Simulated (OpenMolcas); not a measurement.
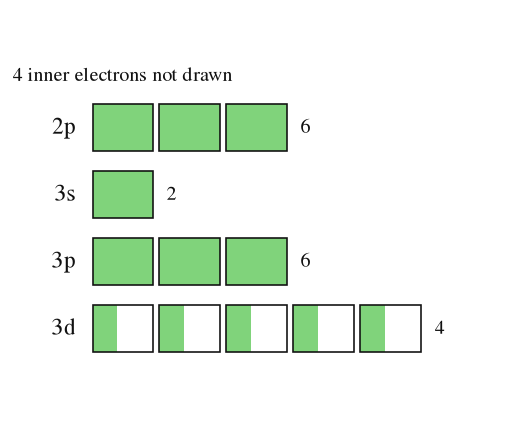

Fig. 1: The outer shells of the leading configuration of the lowest level: a box for each of the 2l + 1 orbitals, shaded by the share of the shell that is filled, with the electron count at the right.

# Multiconfigurational calculation: Co⁵⁺ (part 1 of 2)

Co⁵⁺. Computed at this level: state-averaged CASSCF, active space 4 electrons in the shell 3d, basis ANO-RCC-VDZP, DKH2 scalar Hamiltonian, spin-orbit coupling by RASSI with atomic mean-field integrals (OpenMolcas).

Results in brief:

- outcome: converged
- lowest level: 3d⁴ ⁵D₀
- first excited level: 3d⁴ ⁵D₁, 213 cm⁻¹ (measured: 204)
- energy of the lowest spin-free term: −1385.13090 hartree
- energy of the lowest spin-orbit level: −1385.13655 hartree
- largest spread among components of a term: 0.0 cm⁻¹
- hardware: 1 thread of Arm Neoverse V2, 24 GiB of memory available, shared host
- wall time: 22 s

Notes:

Without dynamic correlation the splittings between terms come out too large, often by 20 to 50 %. To bear in mind: small basis contracted for the neutral atom, rough for a high charge; only configurations of the active space are included.

Input:
```
&GATEWAY
Coord
1

Co 0.0 0.0 0.0
Basis=ANO-RCC-VDZP
Group=XYZ
NoMove
AngMom=0.0 0.0 0.0
AMFI
&SEWARD
&RASSCF
FileOrb=start.orb
Symmetry=1
Spin=5
nActEl=4 0 0
Inactive=3 6
Ras2=5 0
CIRoot=5 5 1
SDav=5
CIMx=300
Iter=120 100
PrWF=0.3
OrbListing=Nothing
MaxOrb=0
Atom
>>> COPY $Project.JobIph JOB001
&RASSCF
FileOrb=start.orb
Symmetry=1
Spin=3
nActEl=4 0 0
Inactive=3 6
Ras2=5 0
CIRoot=45 45 1
SDav=45
CIMx=300
Iter=120 100
PrWF=0.3
OrbListing=Nothing
MaxOrb=0
Atom
>>> COPY $Project.JobIph JOB002
&RASSCF
FileOrb=start.orb
Symmetry=1
Spin=1
nActEl=4 0 0
Inactive=3 6
Ras2=5 0
CIRoot=50 50 1
SDav=50
CIMx=300
Iter=120 100
PrWF=0.3
OrbListing=Nothing
MaxOrb=0
Atom
>>> COPY $Project.JobIph JOB003
&RASSI
NrOfJobIphs=3 5 45 50
1 2 3 4 5
1 2 3 4 5 6 7 8 9 10 11 12 13 14 15 16 17 18 19 20 21 22 23 24 25 26 27
28 29 30 31 32 33 34 35 36 37 38 39 40 41 42 43 44 45
1 2 3 4 5 6 7 8 9 10 11 12 13 14 15 16 17 18 19 20 21 22 23 24 25 26 27
28 29 30 31 32 33 34 35 36 37 38 39 40 41 42 43 44 45 46 47 48 49 50
IphNames
JOB001
JOB002
JOB003
EJob
SpinOrbit
DIPRint=1.0
SOCoupling=1000.0
Subsets=2
MEES
Property=10
'ANGMOM' 1 'ANGMOM' 2 'ANGMOM' 3 'MLTPL  1' 1 'MLTPL  1' 2 'MLTPL  1' 3
'AMFI' 1 'AMFI' 2 'AMFI' 3 'MLTPL  2' 6
SOProperty=3
'ANGMOM' 1 'ANGMOM' 2 'ANGMOM' 3
```

The file start.orb holds starting orbitals from an earlier step. A driver script formed the levels outside the program, from RASSI's spin-orbit matrix and the active-space energies, averaged over the components of each term or state.

Launched with:
```bash
OMP_NUM_THREADS=1 MOLCAS_MEM=2252 MOLCAS_PROJECT=a pymolcas a.inp > a.log  # once for each step of the input, in one work folder
```

The program's output (extracts):
```
--- SEWARD ---
Basis set label: CO.ANO-RCC...5S4P2D1F.

      Electronic valence basis set:
      ------------------
      Associated Effective Charge  27.000000 au
      Associated Actual Charge     27.000000 au
      Nuclear Model: Point charge

      Shell  nPrim  nBasis  Cartesian Spherical Contaminant
         s      21       5        X
         p      15       4        X
         d      10       2                 X
         f       6       1                 X
                  Relativistic Douglas-Kroll-Hess integrals:
                    - DKH order of Hamiltonian: 2
                    - DKH order of Properties : 0
                  Atomic mean-field integrals
--- RASSCF ---
Wave function specifications:
      -----------------------------

      Number of closed shell electrons          18
      Number of electrons in active shells       4
      Max number of holes in RAS1 space          0
      Max nr of electrons in RAS3 space          0
      Number of inactive orbitals                9
      Number of active orbitals                  5
      Number of secondary orbitals              20
      Spin quantum number                      2.0
      State symmetry                             1
Orbital specifications:
      -----------------------

      Symmetry species                           1   2
                                                ag  au
      Frozen orbitals                            0   0
      Inactive orbitals                          3   6
      Active orbitals                            5   0
      RAS1 orbitals                              0   0
      RAS2 orbitals                              5   0
      RAS3 orbitals                              0   0
      Secondary orbitals                         7  13
      Deleted orbitals                           0   0
      Number of basis functions                 15  19
      Number of CSFs                             5
      Number of root(s) required                 5
      Iter CI   SX   CI       RASSCF       Energy    max ROT     max BLB   max BLB  Level Ln srch  Step   QN
          iter iter root      energy       change     param      element    value   shift minimum  type update
 Nr of preliminary CI iterations:   1
      Total energies have been shifted. Add                -1000.00 au
        1   1    6    0  -383.96602773    0.00E+00  -2.51E-01*   5  11 2 -1.00E+00*  0.00   0.00    SX    NO
        2   1    5    0  -385.11513425   -1.15E+00* -1.82E-02    4  10 2  2.23E-01*  0.00   0.00    SX    NO
        3   1    4    0  -385.13078386   -1.56E-02* -3.65E-03    2  11 2  8.64E-03*  0.00   0.00    SX    NO
        4   1    4    0  -385.13089126   -1.07E-04*  7.70E-04    4  10 2  3.74E-03*  0.00   0.00    SX    NO
        5   1    4    0  -385.13089726   -5.99E-06* -2.38E-04    5  11 2 -1.01E-03*  0.00   0.74    QN   YES
        6   1    3    0  -385.13089816   -9.03E-07* -2.62E-06    4  10 2  1.24E-05   0.00   1.00    QN   YES
        7   1    2    0  -385.13089816   -1.43E-10  -1.18E-07    5  11 2  8.98E-07   0.00   1.06    QN   YES
      Convergence after  7 iterations
        8   1    2    0  -385.13089816   -9.09E-13  -1.18E-07    4   7 2 -2.07E-08   0.00   1.06    QN   YES
      Natural orbitals and occupation numbers for root  1
      sym 1:   1.000000  -0.000000   1.000000   1.000000   1.000000
      Natural orbitals and occupation numbers for root  2
      sym 1:   1.000000   1.000000   0.000000   1.000000   1.000000
      Natural orbitals and occupation numbers for root  3
      sym 1:   1.000000   1.000000   1.000000   1.000000   0.000000
::    RASSCF root number  1 Total energy:  -1385.13089816
::    RASSCF root number  2 Total energy:  -1385.13089816
::    RASSCF root number  3 Total energy:  -1385.13089816
::    RASSCF root number  4 Total energy:  -1385.13089816
::    RASSCF root number  5 Total energy:  -1385.13089816
--- RASSCF ---
Wave function specifications:
      -----------------------------

      Number of closed shell electrons          18
      Number of electrons in active shells       4
      Max number of holes in RAS1 space          0
      Max nr of electrons in RAS3 space          0
      Number of inactive orbitals                9
      Number of active orbitals                  5
      Number of secondary orbitals              20
      Spin quantum number                      1.0
      State symmetry                             1
Orbital specifications:
      -----------------------

      Symmetry species                           1   2
                                                ag  au
      Frozen orbitals                            0   0
      Inactive orbitals                          3   6
      Active orbitals                            5   0
      RAS1 orbitals                              0   0
      RAS2 orbitals                              5   0
      RAS3 orbitals                              0   0
      Secondary orbitals                         7  13
      Deleted orbitals                           0   0
      Number of basis functions                 15  19
      Number of CSFs                            45
      Number of root(s) required                45
      Iter CI   SX   CI       RASSCF       Energy    max ROT     max BLB   max BLB  Level Ln srch  Step   QN
          iter iter root      energy       change     param      element    value   shift minimum  type update
 Nr of preliminary CI iterations:   1
      Total energies have been shifted. Add                -1000.00 au
        1   1    2    0  -384.92359625    0.00E+00  -1.06E-02    7  14 1 -1.86E-02*  0.00   0.00    SX    NO
        2   1    5    0  -384.92434886   -7.53E-04* -2.48E-03    6  10 2 -1.12E-02*  0.00   0.00    SX    NO
        3   1    4    0  -384.92440858   -5.97E-05*  9.89E-04    6  10 2  3.27E-03*  0.00   0.00    SX    NO
        4   1    4    0  -384.92441613   -7.55E-06*  3.50E-04    6  10 2 -1.24E-03*  0.00   0.00    SX    NO
        5   1    4    0  -384.92441711   -9.83E-07*  9.31E-05    6  10 2  4.42E-04*  0.00   0.73    QN   YES
        6   1    2    0  -384.92441726   -1.47E-07* -5.92E-08    3  10 2 -1.96E-07   0.00   1.00    QN   YES
        7   1    1    0  -384.92441726   -2.27E-13  -2.25E-10    6  10 2 -2.22E-08   0.00   1.00    QN   YES
      Convergence after  7 iterations
        8   1    1    0  -384.92441726    4.55E-13  -2.25E-10    6  10 2 -2.33E-08   0.00   1.00    QN   YES
      Natural orbitals and occupation numbers for root  1
      sym 1:   1.101481   0.585992   0.997292   0.534863   0.780372
      Natural orbitals and occupation numbers for root  2
      sym 1:   0.489066   0.578740   0.941972   0.898753   1.091468
      Natural orbitals and occupation numbers for root  3
      sym 1:   1.105171   0.862218   0.900432   0.696253   0.435925
::    RASSCF root number  1 Total energy:  -1384.99597087
::    RASSCF root number  2 Total energy:  -1384.99597087
::    RASSCF root number  3 Total energy:  -1384.99597087
::    RASSCF root number  4 Total energy:  -1384.99597087
::    RASSCF root number  5 Total energy:  -1384.99597087
::    RASSCF root number  6 Total energy:  -1384.99597087
::    RASSCF root number  7 Total energy:  -1384.99597087
::    RASSCF root number  8 Total energy:  -1384.99597087
::    RASSCF root number  9 Total energy:  -1384.99597087
::    RASSCF root number 10 Total energy:  -1384.99597087
::    RASSCF root number 11 Total energy:  -1384.99597087
::    RASSCF root number 12 Total energy:  -1384.98017185
::    RASSCF root number 13 Total energy:  -1384.98017185
::    RASSCF root number 14 Total energy:  -1384.98017185
::    RASSCF root number 15 Total energy:  -1384.97587487
::    RASSCF root number 16 Total energy:  -1384.97587487
::    RASSCF root number 17 Total energy:  -1384.97587487
::    RASSCF root number 18 Total energy:  -1384.97587487
::    RASSCF root number 19 Total energy:  -1384.97587487
::    RASSCF root number 20 Total energy:  -1384.97587487
::    RASSCF root number 21 Total energy:  -1384.97587487
::    RASSCF root number 22 Total energy:  -1384.96082482
::    RASSCF root number 23 Total energy:  -1384.96082482
::    RASSCF root number 24 Total energy:  -1384.96082482
::    RASSCF root number 25 Total energy:  -1384.96082482
::    RASSCF root number 26 Total energy:  -1384.96082482
::    RASSCF root number 27 Total energy:  -1384.96082482
::    RASSCF root number 28 Total energy:  -1384.96082482
::    RASSCF root number 29 Total energy:  -1384.96082482
::    RASSCF root number 30 Total energy:  -1384.96082482
--- RASSCF ---
Wave function specifications:
      -----------------------------

      Number of closed shell electrons          18
      Number of electrons in active shells       4
      Max number of holes in RAS1 space          0
      Max nr of electrons in RAS3 space          0
      Number of inactive orbitals                9
      Number of active orbitals                  5
      Number of secondary orbitals              20
      Spin quantum number                      0.0
      State symmetry                             1
Orbital specifications:
      -----------------------

      Symmetry species                           1   2
                                                ag  au
      Frozen orbitals                            0   0
      Inactive orbitals                          3   6
      Active orbitals                            5   0
      RAS1 orbitals                              0   0
      RAS2 orbitals                              5   0
      RAS3 orbitals                              0   0
      Secondary orbitals                         7  13
      Deleted orbitals                           0   0
      Number of basis functions                 15  19
      Number of CSFs                            50
      Number of root(s) required                50
      Iter CI   SX   CI       RASSCF       Energy    max ROT     max BLB   max BLB  Level Ln srch  Step   QN
          iter iter root      energy       change     param      element    value   shift minimum  type update
 Nr of preliminary CI iterations:   1
      Total energies have been shifted. Add                -1000.00 au
        1   1    2    0  -384.82159302    0.00E+00  -5.13E-03    7  14 1 -9.03E-03*  0.00   0.00    SX    NO
        2   1    4    0  -384.82178830   -1.95E-04*  1.16E-03    6  10 2 -5.73E-03*  0.00   0.00    SX    NO
        3   1    4    0  -384.82180325   -1.50E-05*  4.65E-04    6  10 2  1.62E-03*  0.00   0.00    SX    NO
        4   1    4    0  -384.82180510   -1.84E-06* -1.62E-04    6  10 2 -6.12E-04*  0.00   0.00    SX    NO
        5   1    4    0  -384.82180533   -2.34E-07* -4.28E-05    6  10 2  2.16E-04*  0.00   0.74    QN   YES
        6   1    2    0  -384.82180536   -3.42E-08*  2.81E-08    6   7 2  1.26E-07   0.00   1.00    QN   YES
        7   1    1    0  -384.82180536   -4.55E-13  -2.31E-10    6  10 2 -1.64E-08   0.00   1.00    QN   YES
      Convergence after  7 iterations
        8   1    1    0  -384.82180536    1.14E-12  -2.31E-10    6  10 2 -1.76E-08   0.00   1.00    QN   YES
      Natural orbitals and occupation numbers for root  1
      sym 1:   1.123750   0.405362   1.042958   0.657716   0.770215
      Natural orbitals and occupation numbers for root  2
      sym 1:   0.801524   0.646032   0.981504   0.469377   1.101562
      Natural orbitals and occupation numbers for root  3
      sym 1:   0.293584   1.125786   0.682418   0.844796   1.053416
::    RASSCF root number  1 Total energy:  -1384.92870975
::    RASSCF root number  2 Total energy:  -1384.92870975
::    RASSCF root number  3 Total energy:  -1384.92870975
::    RASSCF root number  4 Total energy:  -1384.92870975
::    RASSCF root number  5 Total energy:  -1384.92870975
::    RASSCF root number  6 Total energy:  -1384.92870975
::    RASSCF root number  7 Total energy:  -1384.92870975
::    RASSCF root number  8 Total energy:  -1384.92870975
::    RASSCF root number  9 Total energy:  -1384.92870975
::    RASSCF root number 10 Total energy:  -1384.92870975
::    RASSCF root number 11 Total energy:  -1384.92870975
::    RASSCF root number 12 Total energy:  -1384.92870975
::    RASSCF root number 13 Total energy:  -1384.92870975
::    RASSCF root number 14 Total energy:  -1384.91755637
::    RASSCF root number 15 Total energy:  -1384.91755637
::    RASSCF root number 16 Total energy:  -1384.91755637
::    RASSCF root number 17 Total energy:  -1384.91755637
::    RASSCF root number 18 Total energy:  -1384.91755637
::    RASSCF root number 19 Total energy:  -1384.91755637
::    RASSCF root number 20 Total energy:  -1384.91755637
::    RASSCF root number 21 Total energy:  -1384.91755637
::    RASSCF root number 22 Total energy:  -1384.91755637
::    RASSCF root number 23 Total energy:  -1384.88243716
::    RASSCF root number 24 Total energy:  -1384.86522873
::    RASSCF root number 25 Total energy:  -1384.86522873
::    RASSCF root number 26 Total energy:  -1384.86522873
::    RASSCF root number 27 Total energy:  -1384.86522873
::    RASSCF root number 28 Total energy:  -1384.86522873
::    RASSCF root number 29 Total energy:  -1384.82367732
::    RASSCF root number 30 Total energy:  -1384.82367732
```

(Continued in part 2.)
